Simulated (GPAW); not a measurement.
# Monolayer TaSeS: surface electronic structure, part 4 of 7

Aim: the bands that angle-resolved photoemission would see on monolayer TaSeS, and the vacuum level. Spin–orbit coupling is left out of the bands unless a step names it.

GPAW 26.7.0; DFT, PBEsol, PAW datasets of GPAW, plane waves, scalar-relativistic.

So far, work function, upper face (eV): step 3 (relaxation) 5.05.

## (4) Bands by layer (continued)

States with weight above 0.08 nearest the zero at K of the zone, within the window kept, -6.6 to 1.7 eV (levels that the program groups as degenerate share a row):

```
E (eV)  weight, total  weight, top  weight, middle  weight, bottom  spin
 -3.46           1.00         0.01            0.29            0.51  down
 -3.46           1.00         0.01            0.29            0.51    up
 -3.44           1.00         0.38            0.02            0.41  down
 -3.44           1.00         0.38            0.02            0.41    up
  1.21           1.00         0.10            0.58            0.04  down
  1.21           1.00         0.10            0.58            0.04    up
  1.47           1.00         0.19            0.43            0.15  down
  1.47           1.00         0.19            0.43            0.15    up
  1.51           1.00         0.13            0.38            0.28  down
  1.52           1.00         0.13            0.38            0.28    up
```

States with weight above 0.08 nearest the zero at Γ of the zone, within the window kept, -6.6 to 1.7 eV (levels that the program groups as degenerate share a row):

```
E (eV)  weight, total  weight, top  weight, middle  weight, bottom  spin
 -3.71           2.00         0.58            0.63            0.19  down
 -3.71           2.00         0.58            0.63            0.19    up
 -2.58           1.00         0.25            0.10            0.36  down
 -2.58           1.00         0.25            0.10            0.36    up
 -0.39           2.00         0.62            0.10            0.86  down
 -0.39           2.00         0.62            0.10            0.86    up
  0.05           2.00         0.20            0.88            0.15  down
  0.05           2.00         0.20            0.88            0.15    up
  0.36           1.00         0.32            0.17            0.18  down
  0.36           1.00         0.32            0.17            0.18    up
```

States with weight above 0.08 nearest the zero at M of the zone, within the window kept, -6.6 to 1.7 eV (levels that the program groups as degenerate share a row):

```
E (eV)  weight, total  weight, top  weight, middle  weight, bottom  spin
 -4.18           1.00         0.36            0.27            0.18  down
 -4.18           1.00         0.36            0.27            0.18    up
 -3.74           1.00         0.40            0.13            0.14  down
 -3.74           1.00         0.40            0.13            0.14    up
 -2.77           1.00         0.22            0.18            0.38  down
 -2.77           1.00         0.22            0.18            0.38    up
 -1.74           1.00         0.24            0.07            0.45  down
 -1.74           1.00         0.24            0.07            0.45    up
 -1.06           1.00         0.30            0.25            0.14  down
 -1.06           1.00         0.30            0.25            0.14    up
```

The largest force component on a free atom is 0.005 eV/Å, so the atoms are at rest for these settings too. The starting moments died away, so the state found is non-magnetic.

## (5) Core levels by total-energy differences

System of this step: TaSeS. The cell holds 12 atoms: 4 S, 4 Ta and 4 Se. Its edges and angles: a = 6.867 Å, b = 6.867 Å, c = 18.210 Å, α = 90.0°, β = 90.0°, γ = 120.0°. It derives from TaSeS. How the cell was made: sheets cut from a layered crystal; 1 sheet. Regions: L1, 4 atoms (4 S); L2, 4 atoms (4 Ta); L3, 4 atoms (4 Se). Vacuum lies along c.

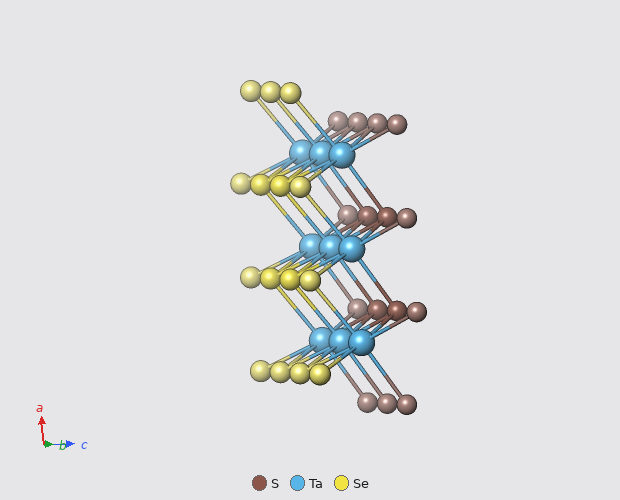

The cell of this step (sulfur brown, tantalum blue, selenium yellow). Some periodic images of atoms are drawn too.

One site of each element is chosen, so the run gives levels and no shifts between sites. Each chosen atom gets a core hole in a self-consistent pass of its own, in a cell repeated 2×2×1 to part the hole from its images.

File run.py:

```python
import json
import numpy as np
from ase import Atoms
from ase.parallel import paropen
from gpaw import GPAW, PW, FermiDirac, Mixer, MixerDif, setup_paths

setup_paths.insert(0, '.')
atoms = Atoms(['S', 'S', 'S', 'S', 'Ta', 'Ta', 'Ta', 'Ta', 'Se', 'Se', 'Se', 'Se'],
              cell=[[6.866656, 0.0, 0.0], [-3.433328, 5.946698, 0.0], [0.0, 0.0, 18.210132]],
              scaled_positions=[[0.166667, 0.333333, 0.58621], [0.166667, 0.833333, 0.58621], [0.666667, 0.333333, 0.58621], [0.666667, 0.833333, 0.58621], [0.0, 0.0, 0.505586], [0.0, 0.5, 0.505586], [0.5, 0.0, 0.505586], [0.5, 0.5, 0.505586], [0.333333, 0.166667, 0.413793], [0.333333, 0.666667, 0.413793], [0.833333, 0.166667, 0.413793], [0.833333, 0.666667, 0.413793]],
              pbc=(True, True, False),
              magmoms=[0.0, 0.0, 0.0, 0.0, -0.6, -0.6, -0.6, -0.6, 0.0, 0.0, 0.0, 0.0])
params = dict(mode=PW(420),
              xc='PBEsol',
              kpts={'size': (6, 6, 1), 'gamma': True},
              occupations=FermiDirac(0.05),
              nbands=-8,
              maxiter=200,
              txt='gs.txt',
              mixer=MixerDif(0.05, 8, 80),
              poissonsolver={'dipolelayer': 'xy'})
atoms.calc = calc = GPAW(**params)
atoms.get_potential_energy()
ef = calc.get_fermi_level()
nk, ns = len(calc.get_ibz_k_points()), calc.get_number_of_spins()
out = dict(free=atoms.get_potential_energy(force_consistent=True), ef=ef, nel=calc.get_number_of_electrons(), cell=atoms.cell[:], frac=atoms.get_scaled_positions(wrap=False),
           eig=[[calc.get_eigenvalues(k, s) for k in range(nk)] for s in range(ns)], forces=atoms.get_forces(apply_constraint=False), moments=atoms.get_magnetic_moments())
out['v'] = calc.get_electrostatic_potential().mean(axis=(0, 1))
out['site_potential'] = calc.get_atomic_electrostatic_potentials()
e0 = out['free'] + calc.get_reference_energy()
out['levels'] = {}
for i in [0, 4, 8]:
    hole = atoms.copy()
    hole.calc = GPAW(**{**params, 'charge': -1, 'txt': f'hole{i}.txt', 'setups': {**params.get('setups', {}), i: 'hole' + params.get('setups', {}).get(atoms[i].symbol, '')}})
    out['levels'][i] = hole.get_potential_energy(force_consistent=True) + hole.calc.get_reference_energy() - e0
    with paropen('out.json', 'w') as f:
        json.dump(out, f, default=lambda a: a.tolist())
```

Run with:

```sh
> gpaw-setup -f PBEsol S > setup.log
> gpaw-setup -f PBEsol Ta > setup.log
> gpaw-setup -f PBEsol Se > setup.log
> gpaw-setup -f PBEsol --core-hole=3d,1.0 --name=hole Se > setup.log
> gpaw-setup -f PBEsol --core-hole=4f,1.0 --name=hole Ta > setup.log
> gpaw-setup -f PBEsol --core-hole=2p,1.0 --name=hole S > setup.log
> OMP_NUM_THREADS=1 mpirun -n 4 gpaw python run.py > run.log
```

Numbers of over 12 decimals in the logs are rounded to 6 here.

Output:

```text
__  _  _
 | _ |_)|_||  |
 |__||  | ||/\| - 26.7.0

units:  Angstrom and eV
cores:  4
OpenMP: True

Versions:

Paths:

Git-hashes:

OMP_NUM_THREADS: 1

Environment variables:
  GPAW_CPUPY:          False
  GPAW_DEBUG:          False
  GPAW_MPI_BACKEND:    cgpaw
  GPAW_MPI_OPTIONS:    None
  GPAW_NO_C_EXTENSION: False
  GPAW_NO_GPU_MPI:     False
  GPAW_TRACE:          False
  GPAW_USE_GPUS:       False

Input parameters:
  mode=PW(ecut=420.0),
  kpts=MonkhorstPack(size=(6, 6, 1), gamma=True),
  maxiter=200,
  mixer=Pulay(name='pulay', nmaxold=8, beta=0.05, weight=80, sigma=0.015, g_ss=None),
  nbands=-8,
  occupations=Occupations(name='fermi-dirac', width=0.05, fixmagmom=False),
  poissonsolver=PoissonSolver(dipolelayer='xy'),
  xc=XC(name='PBEsol')

Diagonalizing LCAO Hamiltonian
Converting LCAO to pw mode

           S       S

             S       S
         Ta       Ta
              Se       Se
            Ta      Ta
                 Se      Se

Atoms  # Å, Bohr magnetons
|    | symbol |         x |        y |         z |    initial magnetic moments |
|----|--------|-----------|----------|-----------|-----------------------------|
|  0 |      S |  0.000003 | 1.982231 | 10.674961 | ( 0.0000,  0.0000,  0.0000) |
|  1 |      S | -1.716661 | 4.955580 | 10.674961 | ( 0.0000,  0.0000,  0.0000) |
|  2 |      S |  3.433331 | 1.982231 | 10.674961 | ( 0.0000,  0.0000,  0.0000) |
|  3 |      S |  1.716667 | 4.955580 | 10.674961 | ( 0.0000,  0.0000,  0.0000) |
|  4 |     Ta |  0.000000 | 0.000000 |  9.206788 | ( 0.0000,  0.0000, -0.6000) |
|  5 |     Ta | -1.716664 | 2.973349 |  9.206788 | ( 0.0000,  0.0000, -0.6000) |
|  6 |     Ta |  3.433328 | 0.000000 |  9.206788 | ( 0.0000,  0.0000, -0.6000) |
|  7 |     Ta |  1.716664 | 2.973349 |  9.206788 | ( 0.0000,  0.0000, -0.6000) |
|  8 |     Se |  1.716661 | 0.991118 |  7.535225 | ( 0.0000,  0.0000,  0.0000) |
|  9 |     Se | -0.000003 | 3.964467 |  7.535225 | ( 0.0000,  0.0000,  0.0000) |
| 10 |     Se |  5.149989 | 0.991118 |  7.535225 | ( 0.0000,  0.0000,  0.0000) |
| 11 |     Se |  3.433325 | 3.964467 |  7.535225 | ( 0.0000,  0.0000,  0.0000) |

Unit cell  # Å
| periodic |         x |        y |         z |   lengths |     angles |
|----------|-----------|----------|-----------|-----------|------------|
|      yes |  6.866656 | 0.000000 |  0.000000 |  6.866656 |  90.000000 |
|      yes | -3.433328 | 5.946698 |  0.000000 |  6.866656 |  90.000000 |
|       no |  0.000000 | 0.000000 | 18.210132 | 18.210132 | 120.000002 |

Number of symmetries: 1
Symmetry operations  # r_c * U_cc + t_c -> r_c
|   | kind |            matrix            |
|---|------|------------------------------|
| 0 |  E   |  1, 0, 0,  0, 1, 0,  0, 0, 1 |

BZ-sampling:
  Number of BZ points: 36
  Number of IBZ points: 20

  Monkhorst-Pack size: [6, 6, 1]
  Monkhorst-Pack shift: [0.083333, 0.083333, 0.0]

K-points  # in reciprocal-cell coordinates
|     |                                coordinates |     weight |
|-----|--------------------------------------------|------------|
|   0 | (  0.00000000,   0.00000000,   0.00000000) | 0.02777778 |
|   1 | (  0.00000000,   0.16666667,   0.00000000) | 0.05555556 |
|   2 | (  0.00000000,   0.33333333,   0.00000000) | 0.05555556 |
|   3 | (  0.00000000,   0.50000000,   0.00000000) | 0.02777778 |
|   4 | (  0.16666667,  -0.33333333,   0.00000000) | 0.05555556 |
|   5 | (  0.16666667,  -0.16666667,   0.00000000) | 0.05555556 |
|   6 | (  0.16666667,   0.00000000,   0.00000000) | 0.05555556 |
|   7 | (  0.16666667,   0.16666667,   0.00000000) | 0.05555556 |
|   8 | (  0.16666667,   0.33333333,   0.00000000) | 0.05555556 |
|   9 | (  0.16666667,   0.50000000,   0.00000000) | 0.05555556 |
| ... |                                            |            |
|  19 | (  0.50000000,   0.50000000,   0.00000000) | 0.02777778 |

Plane wave coefficients: 14569
Cutoff: 420.0 eV

Spin-components: 2 (collinear spins)
Bands:           59
Projectors:      64
Spin-degeneracy: 1
Datatype:        complex128

  Storage: CPU
  Wave functions: 550_125_440 bytes (137_531_360 per core)
  Projectors: 172_496_960 bytes (43_124_240 per core)

Parallelization:
  kpt:    4
  domain: 1
  band:   1

Density:
  Valence electrons: 100.0
  Components: 2
  Grid points: [35 35 90]
  Charge: 0.0  # |e|

Potential:
  Grid points: [35 35 90]

species:
  S:
    name:    Sulfur
    Z:       16.0
    valence: 6
    core:    10
    charge:  0.0  # [|e|]
    compensation charges:
      type: gauss
      rc: 0.24  # [Å]
      lmax: 2
    cutoffs:
      filter: 1.77  # [Å]
      core: 1.66  # [Å]
    projectors
    | kind |    occ | energy [eV] | rcut [Å] |
    |------|--------|-------------|----------|
    |   3s |  2.000 |     -17.192 |    0.974 |
    |   3p |  4.000 |      -6.978 |    0.979 |
    |    s |        |      10.020 |    0.974 |
    |    p |        |      20.234 |    0.979 |
    |    d |        |       0.000 |    0.900 |

    Using partial waves for S as LCAO basis

  Ta:
    name:    Tantalum
    Z:       73.0
    valence: 13
    core:    60
    charge:  0.0  # [|e|]
    compensation charges:
      type: gauss
      rc: 0.42  # [Å]
      lmax: 2
    cutoffs:
      filter: 2.36  # [Å]
      core: 3.45  # [Å]
    projectors
    | kind |    occ | energy [eV] | rcut [Å] |
    |------|--------|-------------|----------|
    |   5s |  2.000 |     -72.818 |    1.365 |
    |   6s |  2.000 |      -5.457 |    1.365 |
    |   5p |  6.000 |     -39.444 |    1.349 |
    |   6p |  0.000 |      -1.369 |    1.349 |
    |   5d |  3.000 |      -3.632 |    1.307 |
    |    d |        |      23.579 |    1.307 |

    Using partial waves for Ta as LCAO basis

  Se:
    name:    Selenium
    Z:       34.0
    valence: 6
    core:    28
    charge:  0.0  # [|e|]
    compensation charges:
      type: gauss
      rc: 0.27  # [Å]
      lmax: 2
    cutoffs:
      filter: 1.77  # [Å]
      core: 2.67  # [Å]
    projectors
    | kind |    occ | energy [eV] | rcut [Å] |
    |------|--------|-------------|----------|
    |   4s |  2.000 |     -17.281 |    0.847 |
    |   4p |  4.000 |      -6.511 |    1.005 |
    |    s |        |       9.930 |    0.847 |
    |    p |        |      20.700 |    1.005 |
    |    d |        |       0.000 |    0.847 |

    Using partial waves for Se as LCAO basis

Reference energy: -2003778.684975  # eV

eigensolver:
  PPCG
  Converge bands: occupied
  niter=2

density mixing:
  Pulay-Mixer
  Linear mixing parameters: 0.05
  Old densities: 8
  Fourier metric: weight=80, sigma=0.015

occupation numbers:
  Fermi-Dirac:
    width: 0.0500  # eV

<gpaw.new.pw.poisson.DipoleLayerPWPoissonSolver object at 0x5d63ab0d5bb0>
xc functional:
  name: PBEsol with 2 nearest neighbor stencil

Initialization done in: 7.159 s

convergence criteria:
- Maximum [total energy] change in last 3 cyles: 0.0005 eV / valence electron
- Maximum integral of absolute [dens]ity change: 0.0001 electrons / valence electron
- Maximum integral of absolute [eigenst]ate change: 4e-08 eV^2 / valence electron
maximum number of iterations: 200

SCF iterations
|iter     |     time |      energy | eigst |  dens |  magmom |
|---------|----------|-------------|-------|-------|---------|
|iter:   1|       0s |  -87.570308 | +0.23 |       |  -2.3957|
|iter:   2|      20s |  -87.410411 | -1.09 | -1.05 |  -2.3122|
|iter:   3|      41s |  -86.492158 | -1.11 | -1.10 |  -1.9858|
|iter:   4|      61s |  -86.254201 | -1.67 | -1.25 |  -1.7113|
|iter:   5|      81s |  -86.149282 | -2.00 | -1.37 |  -1.3957|
|iter:   6|     101s |  -86.169828 | -2.22 | -1.53 |  -1.0357|
|iter:   7|     122s |  -86.163530c| -2.75 | -1.72 |  -0.9556|
|iter:   8|     142s |  -86.172637c| -2.77 | -1.79 |  -0.5293|
|iter:   9|     162s |  -86.166561c| -3.29 | -2.20 |  -0.5100|
|iter:  10|     183s |  -86.170268c| -3.75 | -2.33 |  -0.3769|
|iter:  11|     203s |  -86.170633c| -4.09 | -2.38 |  -0.3111|
|iter:  12|     223s |  -86.171019c| -4.84 | -2.63 |  -0.2891|
|iter:  13|     243s |  -86.171846c| -5.15 | -2.68 |  -0.2352|
|iter:  14|     264s |  -86.172229c| -5.43 | -2.78 |  -0.2070|
|iter:  15|     284s |  -86.173165c| -4.81 | -2.85 |  -0.1072|
|iter:  16|     304s |  -86.173122c| -5.98 | -3.09 |  -0.1131|
|iter:  17|     324s |  -86.173211c| -6.21 | -3.08 |  -0.1000|
|iter:  18|     344s |  -86.173312c| -6.09 | -3.14 |  -0.0850|
|iter:  19|     364s |  -86.173446c| -5.70 | -3.21 |  -0.0532|
|iter:  20|     384s |  -86.173443c| -6.86 | -3.39 |  -0.0547|
|iter:  21|     404s |  -86.173527c| -5.70 | -3.38 |  -0.0200|
|iter:  22|     424s |  -86.173526c| -6.50 | -3.78 |  -0.0160|
|iter:  23|     444s |  -86.173528c| -7.31 | -3.88 |  -0.0132|
|iter:  24|     464s |  -86.173534c| -6.60 | -3.94 |  -0.0022|
|iter:  25|     484s |  -86.173534c| -7.34 | -4.38c|  +0.0001|
|iter:  26|     494s |  -86.173535c| -7.93c| -4.47c|  -0.0006|

Converged in 26 steps
SCF loop duration: 513.065 s (19.733 s/step)
Energy contributions relative to reference atoms: (reference = -2003778.684975)

Energy contributions:
  Kinetic:          73.517369
  Coulomb:         -81.463528
  Zero:             -1.078169
  External:          0.000000
  Xc:              -77.121842
  Entropy:          -0.054728
  Spinorbit:         0.000000
  ----------------------------
  Free energy:     -86.200899
  Extrapolated:    -86.173535

dipole moment: (-22.620727, -43.946450, -0.084263)  # |e|*Ang

Total magnetic moment: (0.000000, 0.000000, -0.000593)

Local magnetic moments
|        x |        y |         z |
|----------|----------|-----------|
| 0.000000 | 0.000000 | -0.000042 |  # S    0
| 0.000000 | 0.000000 | -0.000042 |  # S    1
| 0.000000 | 0.000000 | -0.000042 |  # S    2
| 0.000000 | 0.000000 | -0.000042 |  # S    3
| 0.000000 | 0.000000 |  0.000017 |  # Ta   4
| 0.000000 | 0.000000 |  0.000009 |  # Ta   5
| 0.000000 | 0.000000 |  0.000009 |  # Ta   6
| 0.000000 | 0.000000 |  0.000008 |  # Ta   7
| 0.000000 | 0.000000 | -0.000005 |  # Se   8
| 0.000000 | 0.000000 | -0.000006 |  # Se   9
| 0.000000 | 0.000000 | -0.000005 |  # Se  10
| 0.000000 | 0.000000 | -0.000005 |  # Se  11

Fermi level: -0.634
Eigenvalues  # (at kpt = [0.000, 0.000, 0.000])
| band index |      eig [eV] | occ [0-1] |      eig [eV] | occ [0-1] |
|------------|---------------|-----------|---------------|-----------|
|          0 |       -69.311 |     1.000 |       -69.311 |     1.000 |
|        ... |               |           |               |           |
|         43 |        -2.377 |     1.000 |        -2.377 |     1.000 |
|         44 |        -2.377 |     1.000 |        -2.377 |     1.000 |
|         45 |        -2.377 |     1.000 |        -2.377 |     1.000 |
|         46 |        -1.697 |     1.000 |        -1.698 |     1.000 |
|         47 |        -1.697 |     1.000 |        -1.698 |     1.000 |
|         48 |        -1.697 |     1.000 |        -1.698 |     1.000 |
|         49 |        -1.019 |     1.000 |        -1.019 |     1.000 |
|         50 |        -1.019 |     1.000 |        -1.019 |     1.000 |
|         51 |        -0.581 |     0.256 |        -0.581 |     0.256 |
|         52 |        -0.581 |     0.255 |        -0.581 |     0.256 |
|         53 |        -0.278 |     0.001 |        -0.278 |     0.001 |
|         54 |         1.559 |     0.000 |         1.559 |     0.000 |
|         55 |         1.559 |     0.000 |         1.559 |     0.000 |
|         56 |         1.559 |     0.000 |         1.559 |     0.000 |
|         57 |         2.047 |     0.000 |         2.047 |     0.000 |
|         58 |         2.047 |     0.000 |         2.047 |     0.000 |

No gap
No difference between direct/indirect transitions
vacuum-level: 4.231  # V
Workfunctions: 5.052, 4.678 eV (top, bottom)

Forces  # eV/Ang
|        x |        y |        z |
|----------|----------|----------|
| -0.00002 |  0.00011 | -0.00325 |  # S    0
|  0.00005 | -0.00003 | -0.00328 |  # S    1
| -0.00003 |  0.00002 | -0.00317 |  # S    2
| -0.00010 | -0.00004 | -0.00325 |  # S    3
|  0.00002 | -0.00001 |  0.00336 |  # Ta   4
|  0.00009 |  0.00007 |  0.00337 |  # Ta   5
| -0.00001 | -0.00011 |  0.00337 |  # Ta   6
| -0.00008 |  0.00005 |  0.00337 |  # Ta   7
|  0.00000 | -0.00003 |  0.00065 |  # Se   8
|  0.00002 | -0.00002 |  0.00072 |  # Se   9
|  0.00004 | -0.00003 |  0.00064 |  # Se  10
|  0.00002 |  0.00001 |  0.00065 |  # Se  11

Force computation time: 2.423  # s

timing:  # [seconds]
  Total:  2539.433  # ━━━━━━━━━━━━━━━━━━━━━━━━━━━━━━━━━━━━━━━━━━━━━━━━━━━━━━━
  Init:      6.739  #
  SCF:     513.065  # ━━━━━━━━━━━
  Forces:    2.423  #

Max RSS: 1300.902  # MiB
```

The job ended after 42 min (4 MPI ranks of Arm Neoverse V1, shared host; 2.8 h of CPU time).

Numbers from this step:

```yaml
free_energy: -86.2009 eV
fermi_energy: -0.6345 eV
```

Each level is the free energy with the hole less that without it. The electron goes to the Fermi level, so the difference is a binding energy from E_F. The hole's nearest image is 6.9 Å away.

```
atom   region  shell  level (eV)  shift (eV)  j lines (eV)  doubts
  S1  layer 1     2p      161.57           -             -       -
 Ta5  layer 2     4f       24.39           -             -       -
 Se9  layer 3     3d       53.90           -             -       -
```

Levels of p, d and f shells are means over their two j lines, weighted by degeneracy; the splitting comes from the atom's own solve. 

[end of part 4 of 7]

[Logs are printed without paths, hosts, clocks, repeated set-up lines and the standing remarks that a program may print on its own settings, such as how far it seeks lower states.]

[Hosts, paths, dates, database ids (printed as entryN), source tags and the programs' standing remarks are cut or masked in the printed files.]

[Maps of the electrostatic potential energy from the unnamed code leave out the sawtooth potential of an applied field or a dipole correction, so their vacuum need not be flat; work functions include it.]
